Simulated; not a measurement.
# Bromine, solid Br2 (Cmce) under RPBE: from relaxation to bulk modulus, part 2 of 2

Aim: take bromine in the solid Br2 (Cmce) structure, relax it, solve it on a dense k-mesh, switch on spin-orbit coupling, then scale the cell to 7 volumes from 88 to 112 % of the relaxed one and try a fit of the equation of state. The k-meshes are 5×5×2 for the relaxation; 7×7×4 for the dense run; 5×5×3 for spin-orbit coupling; 7×7×4 for the volumes. It starts from a measured cell (COD).

DFT, RPBE, plane waves (420 eV) with PAW, scalar-relativistic.

## (4) A two-component run at the same geometry

input.yaml

```yaml
crystal:
  lattice:
    - [4.8744619618, -2.4766521464, 0.0]
    - [4.8744619618, 2.4766521464, 0.0]
    - [0.0, 0.0, 9.1683659488]
  atoms:
    - { symbol: Br, position: [0.883490089, 0.116509911, 0.111409348] }
    - { symbol: Br, position: [0.616509911, 0.383490089, 0.611409348] }
    - { symbol: Br, position: [0.116509911, 0.883490089, 0.888590652] }
    - { symbol: Br, position: [0.383490089, 0.616509911, 0.388590652] }
hamiltonian:
  xc: rpbe
  pseudopotentials:
    kind: paw_fr
    paw:
      Br: "pseudopotentials/Br.paw"
basis:
  ecutwfc: 420
  fft_grid_basis: typed
kpoints:
  mp_grid: { grid: [5, 5, 3], shift: [0, 0, 0] }
magnetization:
  noncollinear: true
  spin_orbit: true
scf:
  occupations: { method: fermi_dirac, width: 0.05 }
```

Log, shortened:

```text
[...]
Pseudopotentials: kind: paw_fr
Pseudopotential: Br, paw_fr, valence charge 7, recommended cutoff 420 eV (normal), <dir>
Functional definition: RPBE
[...]
non-collinear run that drives no moment, with spin-orbit: no starting moment large enough to seed its density (crystal.atoms[].spin), no starting occupations that ask for one, no magnetisation constraint and no magnetic field, so the semilocal B_xc is pinned to zero
Crystal: 4 atoms, lattice volume = 221.367 Å³
Basis set: ecut = 420 eV, 4303 PW (Γ)
Bands: 36, of which v1, the nominal top of the filled ones, is band 28 counted from 1 (27 counted from 0)
Symmetry: 8 space group operations + 8 with time reversal
Magnetic group: BNS 64.470 (UNI 568), of the structure as read, at distance tolerance 6.0e-5 Å
k-points: 18 of 75
Projection manifold: j_resolved (fully-relativistic pseudo-atomic orbitals)
[...]
spin=Noncollinear: Resta preconditioning applied to the charge; magnetization (m_x, m_y, m_z) channels mix plain (no charge-response kernel on spin).
[...]
SCF iter   7: F=-11159.529529 eV  HF=-11159.529529 eV  |F-HF|=1.13e-8  |Δ(HF+E_count)|=   2.12e-7  Δρ=3.27e-6  dr2=2.75e-8  dr2_m=0.00e0 (ungated)  ethr=3.57e-10  |M|=0.00e0 ∫|m|=0.00e0 μB  |m|>n=0.0e0 m-floor=0.0e0 τ_xc=0.0e0  ⟨swp⟩=3.0  Hψ=898  notcnv=0
[...]
SCF converged after 7 iterations
Magnetization: |M| = 0.0000 μB,  M = (+0.0000, +0.0000, +0.0000) μB
Absolute magnetization: 0.0000 μB (∫|m|)
  site 0: m = (+0.0000, +0.0000, +0.0000) μB, |m| = 0.0000 μB  (R = 0.97 Å)
  site 1: m = (+0.0000, +0.0000, +0.0000) μB, |m| = 0.0000 μB  (R = 0.97 Å)
  site 2: m = (+0.0000, +0.0000, +0.0000) μB, |m| = 0.0000 μB  (R = 0.97 Å)
  site 3: m = (+0.0000, +0.0000, +0.0000) μB, |m| = 0.0000 μB  (R = 0.97 Å)
Free energy (F): -11159.529529 eV
[...]
E sigma→0 (E₀):  -11159.529529 eV
Entropy (-TS):   -0.000000 eV (-0.000 meV/atom)
Fermi energy:    -0.817190 eV
[...]
```

Run time: 23 s. Hardware: 1 thread of an x86-64 CPU, shared host; peak memory 0.73 GiB.

With and without spin-orbit coupling:

|  | scalar-relativistic | with spin-orbit coupling |
| --- | --- | --- |
| k-mesh | 7×7×4 | 5×5×3 |
| gap on the mesh | 1.70 eV | 1.64 eV |

The meshes differ, so small differences between the columns need not come from spin-orbit coupling.

## (5) At 88 % of the relaxed volume

input.yaml

```yaml
crystal:
  lattice:
    - [4.6711187673, -2.3733360546, 0.0]
    - [4.6711187673, 2.3733360546, 0.0]
    - [0.0, 0.0, 8.7858981328]
  atoms:
    - { symbol: Br, position: [0.883490089, 0.116509911, 0.111409348] }
    - { symbol: Br, position: [0.616509911, 0.383490089, 0.611409348] }
    - { symbol: Br, position: [0.116509911, 0.883490089, 0.888590652] }
    - { symbol: Br, position: [0.383490089, 0.616509911, 0.388590652] }
hamiltonian:
  xc: rpbe
  pseudopotentials:
    kind: paw
    paw:
      Br: "pseudopotentials/Br.paw"
basis:
  ecutwfc: 420
  fft_grid_basis: typed
kpoints:
  mp_grid: { grid: [7, 7, 4], shift: [0, 0, 0] }
magnetization:
  spin_polarized: false
scf:
  occupations: { method: fermi_dirac, width: 0.05 }
output:
  stress: true
```

Log, shortened:

```text
[...]
[... 3 set-up lines as earlier in the session ...]
[...]
Crystal: 4 atoms, lattice volume = 194.803 Å³
Basis set: ecut = 420 eV, 3797 PW (Γ)
Bands: 18, of which v1, the nominal top of the filled ones, is band 14 counted from 1 (13 counted from 0)
[... 1 set-up line as earlier in the session ...]
Space group: Cmce (ITA 64), of the structure as read, at distance tolerance 5.8e-5 Å
k-points: 48 of 196
[...]
SCF iter   1: F=—  HF=-11157.906524 eV  |F-HF|=—  |Δ(HF+E_count)|=         —  Δρ=1.73e-3  dr2=4.82e-3  ethr=1.77e-3  ⟨swp⟩=7.3  Hψ=5302  notcnv=0
[...]
SCF iter   6: F=-11157.908253 eV  HF=-11157.908253 eV  |F-HF|=1.15e-8  |Δ(HF+E_count)|=   3.85e-7  Δρ=2.36e-6  dr2=1.82e-8  ethr=3.57e-10  ⟨swp⟩=5.0  Hψ=3741  notcnv=0
[...]
SCF converged after 6 iterations
Free energy (F): -11157.908253 eV
[...]
E sigma→0 (E₀):  -11157.908253 eV
Fermi energy:    0.227537 eV
[...]
--- Stress (GPa, compression-positive) ---
        0.078778       0.000000       0.000000
        0.000000       1.869364       0.000000
        0.000000       0.000000       4.999959
  P = ⅓ Tr σ = 2.3160 GPa (23.160 kbar)
```

Run time: 10 s. Hardware: 1 thread of an x86-64 CPU, shared host; peak memory 0.63 GiB.

## (6) At 92 % of the relaxed volume

Changes to input.yaml since step 5:

```diff
@@ -2,5 +2,5 @@
   lattice:
-    - [4.6711187673, -2.3733360546, 0.0]
-    - [4.6711187673, 2.3733360546, 0.0]
-    - [0.0, 0.0, 8.7858981328]
+    - [4.7408472379, -2.408764204, 0.0]
+    - [4.7408472379, 2.408764204, 0.0]
+    - [0.0, 0.0, 8.9170502765]
   atoms:
```

Log, shortened:

```text
[...]
[... 3 set-up lines as earlier in the session ...]
[...]
Crystal: 4 atoms, lattice volume = 203.658 Å³
Basis set: ecut = 420 eV, 3955 PW (Γ)
Bands: 18, of which v1, the nominal top of the filled ones, is band 14 counted from 1 (13 counted from 0)
[... 1 set-up line as earlier in the session ...]
Space group: Cmce (ITA 64), of the structure as read, at distance tolerance 5.9e-5 Å
k-points: 48 of 196
[...]
SCF iter   1: F=—  HF=-11158.007204 eV  |F-HF|=—  |Δ(HF+E_count)|=         —  Δρ=1.65e-3  dr2=4.51e-3  ethr=1.77e-3  ⟨swp⟩=7.6  Hψ=5504  notcnv=0
[...]
SCF iter   6: F=-11158.008780 eV  HF=-11158.008780 eV  |F-HF|=6.08e-9  |Δ(HF+E_count)|=   7.37e-8  Δρ=1.26e-6  dr2=7.17e-9  ethr=3.57e-10  ⟨swp⟩=5.0  Hψ=3525  notcnv=0
[...]
SCF converged after 6 iterations
Free energy (F): -11158.008780 eV
[...]
E sigma→0 (E₀):  -11158.008780 eV
Fermi energy:    -0.166781 eV
[...]
--- Stress (GPa, compression-positive) ---
        0.041661       0.000000       0.000000
        0.000000       1.088969       0.000000
        0.000000       0.000000       2.944918
  P = ⅓ Tr σ = 1.3585 GPa (13.585 kbar)
```

Wall time 10 s (1 thread of an x86-64 CPU, shared host); peak memory 0.64 GiB.

## (7) At 96 % of the relaxed volume

Changes to input.yaml since step 6:

```diff
@@ -2,5 +2,5 @@
   lattice:
-    - [4.7408472379, -2.408764204, 0.0]
-    - [4.7408472379, 2.408764204, 0.0]
-    - [0.0, 0.0, 8.9170502765]
+    - [4.8085827785, -2.4431797709, 0.0]
+    - [4.8085827785, 2.4431797709, 0.0]
+    - [0.0, 0.0, 9.0444539219]
   atoms:
```

Log, shortened:

```text
[...]
[... 3 set-up lines as earlier in the session ...]
[...]
Crystal: 4 atoms, lattice volume = 212.513 Å³
Basis set: ecut = 420 eV, 4131 PW (Γ)
Bands: 18, of which v1, the nominal top of the filled ones, is band 14 counted from 1 (13 counted from 0)
[... 2 set-up lines as earlier in the session ...]
k-points: 48 of 196
[...]
SCF iter   1: F=—  HF=-11158.059804 eV  |F-HF|=—  |Δ(HF+E_count)|=         —  Δρ=1.59e-3  dr2=4.04e-3  ethr=1.77e-3  ⟨swp⟩=7.5  Hψ=5459  notcnv=0
[...]
SCF iter   6: F=-11158.061791 eV  HF=-11158.061791 eV  |F-HF|=6.70e-9  |Δ(HF+E_count)|=   7.71e-8  Δρ=1.35e-6  dr2=8.16e-9  ethr=3.57e-10  ⟨swp⟩=5.0  Hψ=3545  notcnv=0
[...]
SCF converged after 6 iterations
Free energy (F): -11158.061791 eV
[...]
E sigma→0 (E₀):  -11158.061791 eV
Fermi energy:    -0.528008 eV
[...]
--- Stress (GPa, compression-positive) ---
        0.014229       0.000000       0.000000
        0.000000       0.472726       0.000000
        0.000000       0.000000       1.305484
  P = ⅓ Tr σ = 0.5975 GPa (5.975 kbar)
```

It took 10 s on 1 thread of an x86-64 CPU, shared host; peak memory 0.66 GiB.

## (8) At 100 % of the relaxed volume

Changes to input.yaml since step 7:

```diff
@@ -2,5 +2,5 @@
   lattice:
-    - [4.8085827785, -2.4431797709, 0.0]
-    - [4.8085827785, 2.4431797709, 0.0]
-    - [0.0, 0.0, 9.0444539219]
+    - [4.8744619618, -2.4766521464, 0.0]
+    - [4.8744619618, 2.4766521464, 0.0]
+    - [0.0, 0.0, 9.1683659488]
   atoms:
```

Log, shortened:

```text
[...]
[... 3 set-up lines as earlier in the session ...]
[...]
Crystal: 4 atoms, lattice volume = 221.367 Å³
Basis set: ecut = 420 eV, 4303 PW (Γ)
Bands: 18, of which v1, the nominal top of the filled ones, is band 14 counted from 1 (13 counted from 0)
[... 2 set-up lines as earlier in the session ...]
k-points: 48 of 196
[...]
SCF iter   1: F=—  HF=-11158.074999 eV  |F-HF|=—  |Δ(HF+E_count)|=         —  Δρ=1.53e-3  dr2=3.61e-3  ethr=1.77e-3  ⟨swp⟩=7.1  Hψ=5315  notcnv=0
[...]
SCF iter   6: F=-11158.077430 eV  HF=-11158.077430 eV  |F-HF|=4.22e-9  |Δ(HF+E_count)|=   5.43e-8  Δρ=1.72e-6  dr2=1.16e-8  ethr=3.57e-10  ⟨swp⟩=5.0  Hψ=3744  notcnv=0
[...]
SCF converged after 6 iterations
Free energy (F): -11158.077430 eV
[...]
E sigma→0 (E₀):  -11158.077430 eV
Entropy (-TS):   -0.000000 eV (-0.000 meV/atom)
Fermi energy:    -0.860148 eV
[...]
--- Stress (GPa, compression-positive) ---
       -0.006982       0.000000       0.000000
        0.000000      -0.015188       0.000000
        0.000000       0.000000      -0.003397
  P = ⅓ Tr σ = -0.0085 GPa (-0.085 kbar)
```

Wall time 12 s (1 thread of an x86-64 CPU, shared host); peak memory 0.66 GiB.

## (9) At 104 % of the relaxed volume

Changes to input.yaml since step 8:

```diff
@@ -2,5 +2,5 @@
   lattice:
-    - [4.8744619618, -2.4766521464, 0.0]
-    - [4.8744619618, 2.4766521464, 0.0]
-    - [0.0, 0.0, 9.1683659488]
+    - [4.9386069752, -2.5092434121, 0.0]
+    - [4.9386069752, 2.5092434121, 0.0]
+    - [0.0, 0.0, 9.2890161787]
   atoms:
```

Log, shortened:

```text
[...]
[... 3 set-up lines as earlier in the session ...]
[...]
Crystal: 4 atoms, lattice volume = 230.222 Å³
Basis set: ecut = 420 eV, 4511 PW (Γ)
Bands: 18, of which v1, the nominal top of the filled ones, is band 14 counted from 1 (13 counted from 0)
[... 1 set-up line as earlier in the session ...]
Space group: Cmce (ITA 64), of the structure as read, at distance tolerance 6.1e-5 Å
k-points: 48 of 196
[...]
SCF iter   1: F=—  HF=-11158.060781 eV  |F-HF|=—  |Δ(HF+E_count)|=         —  Δρ=1.48e-3  dr2=3.33e-3  ethr=1.77e-3  ⟨swp⟩=7.0  Hψ=5282  notcnv=0
[...]
SCF iter   6: F=-11158.063129 eV  HF=-11158.063129 eV  |F-HF|=6.69e-10  |Δ(HF+E_count)|=   5.76e-8  Δρ=1.66e-6  dr2=1.13e-8  ethr=3.57e-10  ⟨swp⟩=5.0  Hψ=3741  notcnv=0
[...]
SCF converged after 6 iterations
Free energy (F): -11158.063129 eV
[...]
E sigma→0 (E₀):  -11158.063129 eV
Entropy (-TS):   -0.000000 eV (-0.000 meV/atom)
Fermi energy:    -1.166394 eV
[...]
--- Stress (GPa, compression-positive) ---
       -0.022340       0.000000       0.000000
        0.000000      -0.401259       0.000000
        0.000000       0.000000      -1.048314
  P = ⅓ Tr σ = -0.4906 GPa (-4.906 kbar)
```

It took 10 s on 1 thread of an x86-64 CPU, shared host; peak memory 0.68 GiB.

## (10) At 108 % of the relaxed volume

Changes to input.yaml since step 9:

```diff
@@ -2,5 +2,5 @@
   lattice:
-    - [4.9386069752, -2.5092434121, 0.0]
-    - [4.9386069752, 2.5092434121, 0.0]
-    - [0.0, 0.0, 9.2890161787]
+    - [5.0011276246, -2.5410093591, 0.0]
+    - [5.0011276246, 2.5410093591, 0.0]
+    - [0.0, 0.0, 9.4066111457]
   atoms:
```

Log, shortened:

```text
[...]
[... 3 set-up lines as earlier in the session ...]
[...]
Crystal: 4 atoms, lattice volume = 239.077 Å³
Basis set: ecut = 420 eV, 4683 PW (Γ)
Bands: 18, of which v1, the nominal top of the filled ones, is band 14 counted from 1 (13 counted from 0)
[... 1 set-up line as earlier in the session ...]
Space group: Cmce (ITA 64), of the structure as read, at distance tolerance 6.2e-5 Å
k-points: 48 of 196
[...]
SCF iter   1: F=—  HF=-11158.022445 eV  |F-HF|=—  |Δ(HF+E_count)|=         —  Δρ=1.45e-3  dr2=3.21e-3  ethr=1.77e-3  ⟨swp⟩=6.8  Hψ=5184  notcnv=0
[...]
SCF iter   6: F=-11158.025022 eV  HF=-11158.025022 eV  |F-HF|=7.28e-11  |Δ(HF+E_count)|=   1.21e-7  Δρ=1.45e-6  dr2=9.63e-9  ethr=3.57e-10  ⟨swp⟩=5.0  Hψ=3744  notcnv=0
[...]
SCF converged after 6 iterations
Free energy (F): -11158.025022 eV
[...]
E sigma→0 (E₀):  -11158.025022 eV
Entropy (-TS):   -0.000000 eV (-0.000 meV/atom)
Fermi energy:    -1.449600 eV
[...]
--- Stress (GPa, compression-positive) ---
       -0.033439       0.000000       0.000000
        0.000000      -0.706356       0.000000
        0.000000       0.000000      -1.881177
  P = ⅓ Tr σ = -0.8737 GPa (-8.737 kbar)
```

Wall time 13 s (1 thread of an x86-64 CPU, shared host); peak memory 0.67 GiB.

## (11) At 112 % of the relaxed volume

Changes to input.yaml since step 10:

```diff
@@ -2,5 +2,5 @@
   lattice:
-    - [5.0011276246, -2.5410093591, 0.0]
-    - [5.0011276246, 2.5410093591, 0.0]
-    - [0.0, 0.0, 9.4066111457]
+    - [5.0621229973, -2.5720003325, 0.0]
+    - [5.0621229973, 2.5720003325, 0.0]
+    - [0.0, 0.0, 9.5213372226]
   atoms:
```

Log, shortened:

```text
[...]
[... 3 set-up lines as earlier in the session ...]
[...]
Crystal: 4 atoms, lattice volume = 247.931 Å³
Basis set: ecut = 420 eV, 4859 PW (Γ)
Bands: 18, of which v1, the nominal top of the filled ones, is band 14 counted from 1 (13 counted from 0)
[... 1 set-up line as earlier in the session ...]
Space group: Cmce (ITA 64), of the structure as read, at distance tolerance 6.3e-5 Å
k-points: 48 of 196
[...]
SCF iter   1: F=—  HF=-11157.965775 eV  |F-HF|=—  |Δ(HF+E_count)|=         —  Δρ=1.42e-3  dr2=3.19e-3  ethr=1.77e-3  ⟨swp⟩=6.7  Hψ=5106  notcnv=0
[...]
SCF iter   6: F=-11157.968030 eV  HF=-11157.968030 eV  |F-HF|=1.93e-9  |Δ(HF+E_count)|=   1.39e-7  Δρ=1.52e-6  dr2=1.14e-8  ethr=3.57e-10  ⟨swp⟩=5.0  Hψ=3743  notcnv=0
[...]
SCF converged after 6 iterations
Free energy (F): -11157.968030 eV
[...]
E sigma→0 (E₀):  -11157.968029 eV
Entropy (-TS):   -0.000000 eV (-0.000 meV/atom)
Fermi energy:    -1.712220 eV
[...]
--- Stress (GPa, compression-positive) ---
       -0.041407       0.000000      -0.000000
        0.000000      -0.946749      -0.000000
       -0.000000      -0.000000      -2.542807
  P = ⅓ Tr σ = -1.1770 GPa (-11.770 kbar)
```

It took 11 s on 1 thread of an x86-64 CPU, shared host; peak memory 0.69 GiB.

## (12) Fitting the volumes

The cell was scaled evenly, with its shape and the fractional positions fixed.

| V (Å³/atom) | E − E₀ (meV/atom) | P from the stress (GPa) | P from the fit (GPa) | gap on the mesh (eV) |
| --- | --- | --- | --- | --- |
| 48.701 | 42.3 | 2.32 | 2.32 | 2.07 |
| 50.914 | 17.2 | 1.36 | 1.36 | 1.94 |
| 53.128 | 3.9 | 0.60 | 0.60 | 1.81 |
| 55.342 | 0.0 | -0.01 | -0.01 | 1.70 |
| 57.556 | 3.6 | -0.49 | -0.49 | 1.60 |
| 59.769 | 13.1 | -0.87 | -0.87 | 1.50 |
| 61.983 | 27.3 | -1.18 | -1.18 | 1.41 |

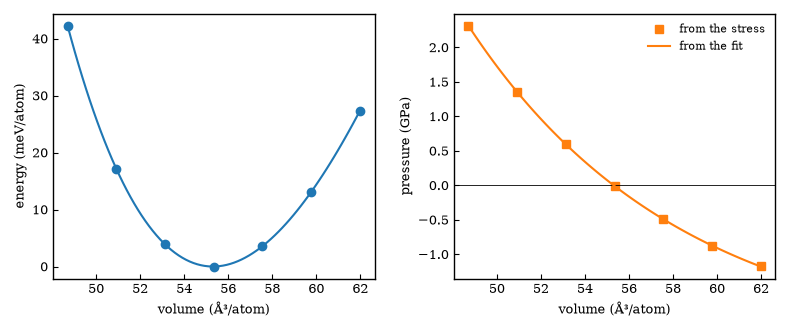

Energy and pressure against volume; the lines are the Birch-Murnaghan fit.

Fit (Birch-Murnaghan, third order): V₀ = 55.304 Å³/atom, B₀ = 13.5 GPa, B₀′ = 4.7, largest residual 0.02 meV/atom.

## (13) Outcome

What follows sums up all 2 parts.

| quantity | value |
| --- | --- |
| space group (spins left aside) | Cmce (No. 64) |
| conventional cell | a = 9.749 Å, b = 4.953 Å, c = 9.168 Å |
| volume | 55.342 Å³/atom |
| shortest distance | 2.346 Å |
| against the measured volume | +73.6 % (31.886 Å³/atom) |
| gap on the mesh | 1.70 eV |
| gap with spin-orbit coupling, on another mesh | 1.64 eV |
| V₀, B₀, B₀′ | 55.304 Å³/atom, 13.5 GPa, 4.7 |

**Reading.** RPBE puts the volume 73.6 % above the measured one. Without a dispersion correction the weakly bound parts drift apart. It has a gap of 1.70 eV on the mesh. Band edges may lie between mesh points, so the true gap at this level can be smaller. The spin-orbit run has a gap of 1.64 eV against 1.70 eV; the two meshes hold different k-points, and a band edge that one misses the other may hit, so the change says little about spin-orbit coupling. Totals with and without spin-orbit coupling (-0.36 eV/atom apart) can't be read as binding, since the two-component data shift the zero of energy. The fitted modulus is 13.5 GPa, a soft solid; even scaling stretches the bonds with the cell, so it lies well above the modulus that a cell free to change shape would show.
